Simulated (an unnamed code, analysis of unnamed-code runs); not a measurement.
# A defect in a sheet: V_Ca-H in monolayer CaHCl, part 2 of 3

Question: what does V_Ca-H cost in monolayer CaHCl, which spin state does it take, and where do its states lie against the vacuum level? Model: a cell of 96 host atoms with 1 Ca taken out and 1 H put in, with vacuum above and below.

unnamed code; plane-wave PAW DFT, LDA; supercells relaxed in a periodic cell with vacuum, the primitive cell and the final single points with the Coulomb interaction cut along the normal.

So far. Step 4 (Band edges against the vacuum level): The band edges were searched for over the zone, on the density of this mesh. The valence top lies 6.51 eV and the conduction bottom 2.91 eV below the vacuum level: a gap of 3.61 eV.

**5. Relaxing the neutral defect**

Level of this step: plane-wave PAW DFT, LDA, fully periodic cell with vacuum; relaxation of a defect in a monolayer at fixed charge, a uniform background where charged (unnamed code).

Atoms start from random displacements, so no symmetry is imposed. The relaxation runs in a plain periodic cell, 19 Å high against 37 Å with the cut-off, with 14 Å between the perfect sheet and its image; that is cheaper, but a defect with a dipole feels the field of its images there. The electron count is odd, and the moment is held at 1 μB.

The input, q0_M1.relax/input.yaml:

```yaml
crystal:
  lattice:
    - [14.38578655, 0.0, 0.0]
    - [0.0, 14.38578655, 0.0]
    - [0.0, 0.0, 19.0]
  atoms:
    - { symbol: Ca, position: [0.0, 0.0, 0.56944763] }
    - { symbol: Ca, position: [0.125, 0.125, 0.43055237] }
[... 8 atom lines left out ...]
    - { symbol: Cl, position: [0.125, 0.375, 0.62996848] }
[... 3 atom lines left out ...]
    - { symbol: H, position: [0.125, 0.5, 0.5] }
[... 1 atom line left out ...]
    - { symbol: Cl, position: [0.125, 0.625, 0.62996848] }
[... 11 atom lines left out ...]
    - { symbol: Cl, position: [0.375, 0.125, 0.62996848] }
[... 1 atom line left out ...]
    - { symbol: Ca, position: [0.25, 0.25, 0.56944763] }
    - { symbol: Ca, position: [0.375, 0.375, 0.43055237] }
    - { symbol: H, position: [0.375, 0.25, 0.5] }
    - { symbol: H, position: [0.25, 0.375, 0.5] }
    - { symbol: Cl, position: [0.375, 0.375, 0.62996848] }
[... 1 atom line left out ...]
    - { symbol: Ca, position: [0.25, 0.5, 0.56944763] }
    - { symbol: Ca, position: [0.375, 0.625, 0.43055237] }
    - { symbol: H, position: [0.375, 0.5, 0.5] }
    - { symbol: H, position: [0.25, 0.625, 0.5] }
    - { symbol: Cl, position: [0.375, 0.625, 0.62996848] }
    - { symbol: Cl, position: [0.25, 0.5, 0.37003152] }
    - { symbol: Ca, position: [0.25, 0.75, 0.56944763] }
[... 1 atom line left out ...]
    - { symbol: H, position: [0.375, 0.75, 0.5] }
[... 1 atom line left out ...]
    - { symbol: Cl, position: [0.375, 0.875, 0.62996848] }
[... 4 atom lines left out ...]
    - { symbol: H, position: [0.5, 0.125, 0.5] }
    - { symbol: Cl, position: [0.625, 0.125, 0.62996848] }
[... 1 atom line left out ...]
    - { symbol: Ca, position: [0.5, 0.25, 0.56944763] }
    - { symbol: Ca, position: [0.625, 0.375, 0.43055237] }
    - { symbol: H, position: [0.625, 0.25, 0.5] }
    - { symbol: H, position: [0.5, 0.375, 0.5] }
    - { symbol: Cl, position: [0.625, 0.375, 0.62996848] }
    - { symbol: Cl, position: [0.5, 0.25, 0.37003152] }
    - { symbol: Ca, position: [0.625, 0.625, 0.43055237] }
    - { symbol: H, position: [0.625, 0.5, 0.5] }
    - { symbol: H, position: [0.5, 0.625, 0.5] }
    - { symbol: Cl, position: [0.625, 0.625, 0.62996848] }
    - { symbol: Cl, position: [0.5, 0.5, 0.37003152] }
    - { symbol: Ca, position: [0.5, 0.75, 0.56944763] }
[... 1 atom line left out ...]
    - { symbol: H, position: [0.625, 0.75, 0.5] }
    - { symbol: H, position: [0.5, 0.875, 0.5] }
[... 1 atom line left out ...]
    - { symbol: Cl, position: [0.5, 0.75, 0.37003152] }
[... 6 atom lines left out ...]
    - { symbol: Ca, position: [0.75, 0.25, 0.56944763] }
[... 2 atom lines left out ...]
    - { symbol: H, position: [0.75, 0.375, 0.5] }
    - { symbol: Cl, position: [0.875, 0.375, 0.62996848] }
[... 1 atom line left out ...]
    - { symbol: Ca, position: [0.75, 0.5, 0.56944763] }
[... 1 atom line left out ...]
    - { symbol: H, position: [0.875, 0.5, 0.5] }
    - { symbol: H, position: [0.75, 0.625, 0.5] }
    - { symbol: Cl, position: [0.875, 0.625, 0.62996848] }
    - { symbol: Cl, position: [0.75, 0.5, 0.37003152] }
    - { symbol: Ca, position: [0.75, 0.75, 0.56944763] }
[... 5 atom lines left out ...]
    - { symbol: H, position: [0.5, 0.538613, 0.53643526] }
basis:
  ecutwfc: 420
  xc_grid: 2
hamiltonian:
  xc: lda
kpoints:
  mp_grid: { grid: [1, 1, 1] }
magnetization:
  spin_polarized: true
  initial_magnetization: 1
  spin_locking: { lock_magnetization: hard }
scf:
  occupations: { method: fixed }
  max_iter: 60
output:
  forces: true
relax:
  f_tol: 0.02
  max_steps: 80
  random_displacement: { amplitude: 0.05, seed: 2678 }
```

The run is started by

```bash
$ dft run input.yaml --threads 4 --pin off --max-ram 10362MiB --backend cpu --events-out ev --progress --plain --runs-dir out
```

Numbers of over 12 decimals in the logs are rounded to 6 here.

Output:

```text
[...]
Crystal: 96 atoms, lattice volume = 3932.066 Å³
Basis set: ecut = 420 eV, 76767 PW (Γ), exchange–correlation on 200×200×256 points (8 copies of the dense FFT grid, shifted against one another)
Bands: 380, of which v1, the nominal top of the filled ones, is band 284 counted from 1 (283 counted from 0)
Symmetry: 1 space group operations
k-points: 1
[...]
Starting moments: Σ|m| = 1 μB on 96 of 96 sites
[...]
SCF iter   1: F=—  HF=-89039.284714 eV  |F-HF|=—  |Δ(HF+E_count)|=         —  Δρ=1.50e-2 (↑1.46e-2 ↓1.50e-2)  dr2=7.05e1  dr2_m=1.21e-1  M=1.000 μB ∫|m|=1.043 μB  β_m=0.30  ethr=3.10e-3  ⟨swp⟩=7.0  Hψ=2786  notcnv=0  defer=188
[...]
spin=Collinear: Resta preconditioning applied to the charge; magnetization (m = ρ↑ − ρ↓) channel mixes plain (no charge-response kernel on spin).
SCF iter   2: F=—  HF=-89022.815272 eV  |F-HF|=—  |Δ(HF+E_count)|=    1.65e1  Δρ=8.77e-3 (↑8.55e-3 ↓8.77e-3)  dr2=1.71e1  dr2_m=1.13e-1  M=1.000 μB ∫|m|=1.032 μB  β_m=0.42  ethr=3.10e-3  ⟨swp⟩=3.0  Hψ=1040  notcnv=0  defer=189
[...]
SCF iter  15: F=-89017.638612 eV  HF=-89017.638612 eV  |F-HF|=9.02e-10  |Δ(HF+E_count)|=   3.00e-8  Δρ=3.80e-7 (↑3.80e-7 ↓3.57e-7)  dr2=7.80e-9  dr2_m=4.03e-9  M=1.000 μB ∫|m|=1.064 μB  ethr=7.16e-12  ⟨swp⟩=1.0  Hψ=2137  notcnv=0
SCF 1 converged in 15 iterations: F = -89017.638612 eV  dr2 = 7.80e-9
[...]
relax step   1: F+E_penalty+E_count = -89017.63861205 eV  Δ(F+E_penalty+E_count) = +0.000e0 eV  max|allowed force component| = 2.045e0 eV/Å  Δτ_max = 0.0000 Å  (15 SCF iters, dr2 threshold 1.00e-5 eV, accepted)
[...]
relax step   2: F+E_penalty+E_count = -89019.24727683 eV  Δ(F+E_penalty+E_count) = -1.609e0 eV  max|allowed force component| = 2.506e0 eV/Å  Δτ_max = 0.1949 Å  (8 SCF iters, dr2 threshold 1.00e-4 eV, accepted)
relax step   3: F+E_penalty+E_count = -89019.75883411 eV  Δ(F+E_penalty+E_count) = -5.116e-1 eV  max|allowed force component| = 3.293e0 eV/Å  Δτ_max = 0.1953 Å  (8 SCF iters, dr2 threshold 1.00e-4 eV, accepted)
relax step   4: F+E_penalty+E_count = -89020.22315836 eV  Δ(F+E_penalty+E_count) = -4.643e-1 eV  max|allowed force component| = 8.163e-1 eV/Å  Δτ_max = 0.1943 Å  (7 SCF iters, dr2 threshold 1.00e-4 eV, accepted)
relax step   5: F+E_penalty+E_count = -89020.31286620 eV  Δ(F+E_penalty+E_count) = -8.971e-2 eV  max|allowed force component| = 3.341e-1 eV/Å  Δτ_max = 0.1921 Å  (7 SCF iters, dr2 threshold 4.16e-5 eV, accepted)
relax step   6: F+E_penalty+E_count = -89020.33001801 eV  Δ(F+E_penalty+E_count) = -1.715e-2 eV  max|allowed force component| = 1.994e-1 eV/Å  Δτ_max = 0.2000 Å  (9 SCF iters, dr2 threshold 6.98e-6 eV, accepted)
relax step   7: F+E_penalty+E_count = -89020.37185531 eV  Δ(F+E_penalty+E_count) = -4.184e-2 eV  max|allowed force component| = 1.679e-1 eV/Å  Δτ_max = 0.0539 Å  (7 SCF iters, dr2 threshold 6.66e-6 eV, accepted)
relax step   8: F+E_penalty+E_count = -89020.43760460 eV  Δ(F+E_penalty+E_count) = -6.575e-2 eV  max|allowed force component| = 2.171e-1 eV/Å  Δτ_max = 0.2000 Å  (7 SCF iters, dr2 threshold 1.00e-5 eV, accepted)
relax step   9: F+E_penalty+E_count = -89020.52883392 eV  Δ(F+E_penalty+E_count) = -9.123e-2 eV  max|allowed force component| = 4.233e-1 eV/Å  Δτ_max = 0.1944 Å  (6 SCF iters, dr2 threshold 3.34e-5 eV, accepted)
relax step  10: F+E_penalty+E_count = -89020.68409441 eV  Δ(F+E_penalty+E_count) = -1.553e-1 eV  max|allowed force component| = 6.237e-1 eV/Å  Δτ_max = 0.1675 Å  (5 SCF iters, dr2 threshold 1.00e-4 eV, accepted)
relax step  11: F+E_penalty+E_count = -89020.99962831 eV  Δ(F+E_penalty+E_count) = -3.155e-1 eV  max|allowed force component| = 4.844e-1 eV/Å  Δτ_max = 0.1949 Å  (6 SCF iters, dr2 threshold 1.00e-4 eV, accepted)
relax step  12: F+E_penalty+E_count = -89020.91560114 eV  Δ(F+E_penalty+E_count) = +8.403e-2 eV  max|allowed force component| = 2.072e0 eV/Å  Δτ_max = 0.1947 Å  (5 SCF iters, dr2 threshold 1.00e-4 eV, rejected (line search))
relax step  13: F+E_penalty+E_count = -89021.07962178 eV  Δ(F+E_penalty+E_count) = -7.999e-2 eV  max|allowed force component| = 1.272e-1 eV/Å  Δτ_max = 0.0945 Å  (7 SCF iters, accepted)
relax step  14: F+E_penalty+E_count = -89021.10095194 eV  Δ(F+E_penalty+E_count) = -2.133e-2 eV  max|allowed force component| = 5.603e-2 eV/Å  Δτ_max = 0.0969 Å  (7 SCF iters, dr2 threshold 1.11e-6 eV, accepted)
relax step  15: F+E_penalty+E_count = -89021.10761732 eV  Δ(F+E_penalty+E_count) = -6.665e-3 eV  max|allowed force component| = 1.459e-1 eV/Å  Δτ_max = 0.0994 Å  (8 SCF iters, accepted)
relax step  16: F+E_penalty+E_count = -89021.11102878 eV  Δ(F+E_penalty+E_count) = -3.411e-3 eV  max|allowed force component| = 1.089e-1 eV/Å  Δτ_max = 0.0360 Å  (4 SCF iters, dr2 threshold 4.14e-6 eV, accepted)
relax step  17: F+E_penalty+E_count = -89021.11351928 eV  Δ(F+E_penalty+E_count) = -2.491e-3 eV  max|allowed force component| = 6.737e-2 eV/Å  Δτ_max = 0.0166 Å  (5 SCF iters, dr2 threshold 6.60e-6 eV, accepted)
relax step  18: F+E_penalty+E_count = -89021.11581294 eV  Δ(F+E_penalty+E_count) = -2.294e-3 eV  max|allowed force component| = 7.633e-2 eV/Å  Δτ_max = 0.0542 Å  (5 SCF iters, dr2 threshold 1.74e-6 eV, accepted)
relax step  19: F+E_penalty+E_count = -89021.11665652 eV  Δ(F+E_penalty+E_count) = -8.436e-4 eV  max|allowed force component| = 1.063e-1 eV/Å  Δτ_max = 0.0562 Å  (5 SCF iters, dr2 threshold 2.23e-6 eV, accepted)
relax step  20: F+E_penalty+E_count = -89021.11819311 eV  Δ(F+E_penalty+E_count) = -1.537e-3 eV  max|allowed force component| = 1.208e-2 eV/Å  Δτ_max = 0.0181 Å  (4 SCF iters, dr2 threshold 1.13e-5 eV, accepted)
[...]
relax step  21: F+E_penalty+E_count = -89021.11819336 eV  Δ(F+E_penalty+E_count) = -2.539e-7 eV  max|allowed force component| = 1.215e-2 eV/Å  Δτ_max = 0.0000 Å  (3 SCF iters, accepted)
SCF converged after 3 iterations
Magnetization: 1.0000 μB (284.0000 up, 283.0000 down)
Absolute magnetization: 1.0423 μB (∫|ρ↑−ρ↓|, with the PAW one-centre terms)
[...]
Per-site moments (μB) at R_I (Å): [(-3.4906415942104983e-6, 0.921384), (5.68883989285411e-5, 0.917979), (3.502760628652056e-5, 0.918153), [... 93 left out ...]
Free energy (F): -89021.118193 eV
[...]
Internal energy: -89021.118193 eV  (E = F + TS)
E sigma→0 (E₀):  -89021.118193 eV
Fermi energy:    0.198038 (↑ 0.198038, ↓ -2.056196) eV
[...]
--- Forces (eV/Å), atoms counted from 1 ---
  atom   1  Ca     0.00004931    -0.00006617    -0.00001392
  atom   2  Ca     0.00024663    -0.00284823    -0.00061217
  [... 29 atoms left out ...]
  atom  32  Ca    -0.00255699    -0.00053129    -0.00199322
  [... 2 atoms left out ...]
  atom  35  Cl     0.00299971     0.00108496    -0.00053714
  [... 3 atoms left out ...]
  atom  39  H      0.00011457    -0.00008110    -0.00099242
  [... 1 atom left out ...]
  atom  41  Cl    -0.00082517    -0.00024917    -0.00210183
  [... 16 atoms left out ...]
  atom  58  H     -0.00214419    -0.00182183    -0.00013680
  atom  59  Cl     0.00205830     0.00273012    -0.00195049
  [... 2 atoms left out ...]
  atom  62  H     -0.00395410     0.00000996    -0.00051480
  atom  63  H     -0.00735810     0.00869032    -0.00296278
  atom  64  Cl    -0.00123154    -0.00332175    -0.00710822
  [... 31 atoms left out ...]
  atom  96  H      0.00530154    -0.00418839     0.00176555
  max |Σ_I F_I| component: 3.33e-5 eV/Å
--- Relaxed structure (21 steps of the walk, 20 accepted, 0 SCFs on fresh bases) ---
  F+E_penalty+E_count = -89021.11819336 eV   max|allowed force component| = 1.215e-2 eV/Å
  atoms:
    - { symbol: Ca, position: [-0.000858, -0.000298, 0.570138] }
    - { symbol: Ca, position: [0.123481, 0.124040, 0.431417] }
    [... 29 atoms left out ...]
    - { symbol: Ca, position: [0.369950, 0.370596, 0.421456] }
    [... 2 atoms left out ...]
    - { symbol: Cl, position: [0.365477, 0.366248, 0.634823] }
    [... 3 atoms left out ...]
    - { symbol: H, position: [0.420410, 0.465993, 0.504447] }
    [... 1 atom left out ...]
    - { symbol: Cl, position: [0.372655, 0.626236, 0.627528] }
    [... 16 atoms left out ...]
    - { symbol: H, position: [0.464970, 0.422116, 0.504642] }
    - { symbol: Cl, position: [0.625752, 0.372535, 0.627851] }
    [... 2 atoms left out ...]
    - { symbol: H, position: [0.612064, 0.508704, 0.496294] }
    - { symbol: H, position: [0.507938, 0.607745, 0.499132] }
    - { symbol: Cl, position: [0.630856, 0.631949, 0.631839] }
    [... 31 atoms left out ...]
    - { symbol: H, position: [0.550547, 0.558337, 0.504356] }
```

The job ended after 19 min (4 threads of Arm Neoverse V1, shared host; peak memory 6 GiB; 74 min of CPU time).

In the next tables energies count from the displaced start, and moves from the positions in the input.

Step by step:

```tsv
step	energy less that of the first step (eV)	largest force component (eV/Å)
1	0.0000	2.0446
2	-1.6087	2.5061
3	-2.1202	3.2930
4	-2.5845	0.8163
5	-2.6743	0.3341
6	-2.6914	0.1994
7	-2.7332	0.1679
8	-2.7990	0.2171
9	-2.8902	0.4233
10	-3.0455	0.6237
11	-3.3610	0.4844
12	-3.2770	2.0718
13	-3.4410	0.1272
14	-3.4623	0.0560
15	-3.4690	0.1459
16	-3.4724	0.1089
17	-3.4749	0.0674
18	-3.4772	0.0763
19	-3.4780	0.1063
20	-3.4796	0.0121
21	-3.4796	0.0122
```

Relaxation step 12 was tried and not accepted.

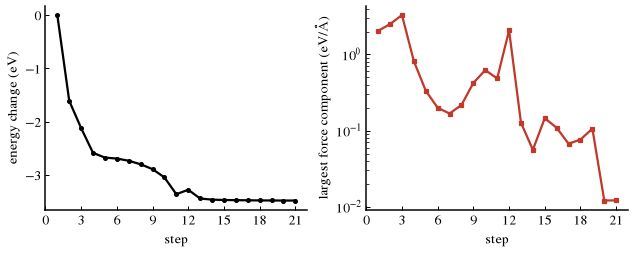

Energy and largest force along the relaxation.

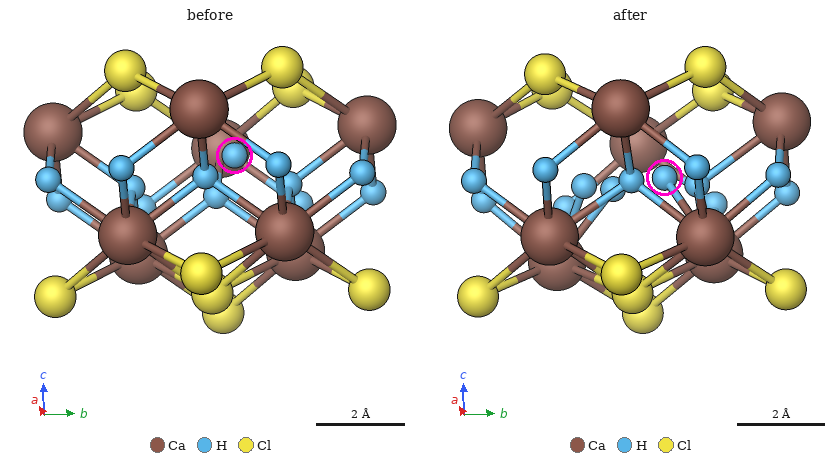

Before and after: the atoms that start within 5 Å of the centre. H96, which moves most, is ringed if it is among them.

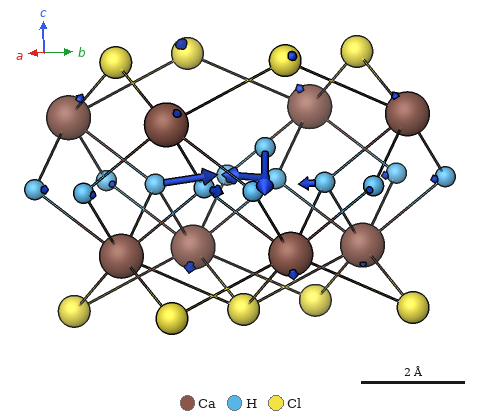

Displacements in the relaxation from the typed sites near the centre, exaggerated, the mean shift taken out; the longest in the cell stands for 0.99 Å.

The atoms that moved most (Å, from the sites as typed, ahead of the random displacement, the mean shift of all atoms taken out):

```tsv
atom	dx	dy	dz	length
H96	0.730	0.284	-0.605	0.990
H58	-0.501	0.678	0.093	0.849
H39	0.656	-0.489	0.089	0.823
H63	0.117	-0.248	-0.012	0.274
H62	-0.183	0.126	-0.066	0.232
Cl35	-0.134	-0.125	0.097	0.208
Ca32	-0.070	-0.063	-0.168	0.193
Ca61	0.066	0.042	-0.142	0.162
```

Neighbours of the ideal centre at the end:

```tsv
atom	distance (Å)
H96	1.441
H58	1.531
H39	1.546
H63	1.858
H62	1.940
Cl59	2.945
Cl41	2.945
Cl64	3.067
```

Among the atoms that came to bonding distance: H39–H58 0.90 Å (from 2.54).

With the common shift of the atoms taken out, the largest displacement is 0.99 Å, and the sheet with its defect is 0.14 Å thicker than the perfect one.

(Part 2 of 3 ends here.)

[Logs are printed without paths, hosts, clocks, repeated set-up lines and the standing remarks that a program may print on its own settings, such as how far it seeks lower states.]

[Hosts, paths, dates, database ids (printed as entryN), source tags and the programs' standing remarks are cut or masked in the printed files.]

[Maps of the electrostatic potential energy from the unnamed code leave out the sawtooth potential of an applied field or a dipole correction, so their vacuum need not be flat.]
